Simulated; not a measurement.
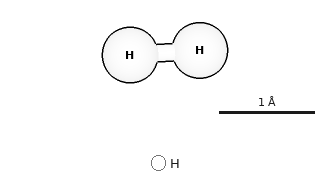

Figure 1. The starting structure (ball-and-stick view, seen at a tilt).

Geometry relaxation of H$_{2}$

The run: geometry relaxation of H$_{2}$. Method and program: RKS PBE0-D4/def2-TZVP.

## Input file
```yaml
crystal:
  periodic: [false, false, false]
  atoms:
    - {symbol: H, position_ang: [1.378746, -2.892681, -0.271196]}
    - {symbol: H, position_ang: [1.658362, -2.208033, -0.378952]}
basis:
  gaussian: {orbitals: def2-TZVP}
hamiltonian: {xc: pbe0, dispersion: d4}
relax: {f_tol: 0.005, max_steps: 200}
```

Run on 4 threads of Arm Neoverse V1, 23 GiB of memory available, shared host.

Command:
```bash
dft run in.yaml --threads 4 --pin off --events-out ev --progress --plain --max-ram 9574MiB
```

## Output
```
Functional definition: PBE0
  name "PBE0"
  cite "Adamo & Barone, J. Chem. Phys. 110, 6158 (1999) doi:10.1063/1.478522"
  cite "Perdew, Burke & Ernzerhof, Phys. Rev. Lett. 77, 3865 (1996) doi:10.1103/PhysRevLett.77.3865"
  parent pbe
  parameter a = 0.25
  parameter kappa = 0.804
  parameter beta = 0.06672455060314922
  exchange = (1 - a)*pbe_x(kappa = kappa, mu = beta*pi^2/3) + a*exact_x
  correlation = pbe_c(beta = beta)
88 factors; their error is unknown
mean field evaluation 1: about -31.7046 eV, gradient 5.0e0 eV
mean field evaluation 2: about -31.7888 eV, gradient 7.3e-1 eV
mean field evaluation 4: about -31.7886 eV, gradient 6.0e-2 eV
mean field evaluation 8: about -31.7886 eV, gradient 1.7e-5 eV
mean field -31.78862473 eV, -1.1682104118 hartree, gradient 1.7e-5 eV, S^2 0.000000; 0 other end points of the search recorded, 0 dependent functions left out
the calculation of the forces begins
reference -31.78864060 eV, -1.1682109950 hartree; 1, 1 occupied and 11, 11 virtual orbitals, 88 factors
relax step   1: F+E_penalty+E_count = -31.79023169 eV  Δ(F+E_penalty+E_count) = +0.000e0 eV  max|allowed force component| = 4.080e-2 eV/Å  Δτ_max = 0.0000 Å  (15 SCF iters, accepted)
these checks for a lower state are left out or cut short: starts, cluster_reference, orbital_swaps, neighbouring_geometries, increment
88 factors; their error is unknown
mean field -31.78865273 eV, -1.1682114408 hartree, gradient 8.7e-5 eV, S^2 0.000000; 0 other end points of the search recorded, 0 dependent functions left out
the calculation of the forces begins
reference -31.78866860 eV, -1.1682120238 hartree; 1, 1 occupied and 11, 11 virtual orbitals, 88 factors
relax step   2: F+E_penalty+E_count = -31.79025928 eV  Δ(F+E_penalty+E_count) = -2.759e-5 eV  max|allowed force component| = 9.883e-4 eV/Å  Δτ_max = 0.0006 Å  (12 SCF iters, accepted)
88 factors; their error is unknown
mean field evaluation 16: about -31.7887 eV, gradient 8.7e-5 eV
mean field -31.78865273 eV, -1.1682114408 hartree, gradient 8.7e-5 eV, S^2 0.000000; 1 other end points of the search recorded, 0 dependent functions left out
the calculation of the forces begins
reference -31.78866860 eV, -1.1682120238 hartree; 1, 1 occupied and 11, 11 virtual orbitals, 88 factors
Total energy: -31.79027515 eV, -1.1682710634 hartree
Atom 0 at     1.378972    -2.892127    -0.271283 Å, force     0.000404     0.000988    -0.000156 eV/Å
Atom 1 at     1.658136    -2.208587    -0.378865 Å, force    -0.000404    -0.000988     0.000156 eV/Å
Dipole moment:     0.000000     0.000000    -0.000000 e Å
```

## Trajectory as extended XYZ (Å, eV, eV/Å), 2 frames, from step=1 to step=2
```
2
Properties=species:S:1:pos:R:3:forces:R:3 step=1 energy=-31.79023
H     1.3787   -2.8927   -0.2712    0.0167   0.0408  -0.0064
H     1.6584   -2.2080   -0.3790   -0.0167  -0.0408   0.0064
2
Properties=species:S:1:pos:R:3:forces:R:3 step=2 energy=-31.79026
H     1.3790   -2.8921   -0.2713    0.0004   0.0010  -0.0002
H     1.6581   -2.2086   -0.3789   -0.0004  -0.0010   0.0002
```

## Key numbers

- outcome: converged
- total energy: −31.7903 eV
- mean-field energy: −31.7887 eV
- dispersion energy: −0.0016 eV
- SCF solution under orbital rotations: stable
- largest force (length of the vector) at the end: 0.001 eV/Å
- dipole moment: 0.00 D
- peak memory: 0.44 GiB

The PBE0-D4/def2-TZVP relaxation behind this (2 atoms in its input) needed 0.15 s of wall time on 4 threads of Arm Neoverse V1. The machine was shared, so the time is rough. The program was a development build.
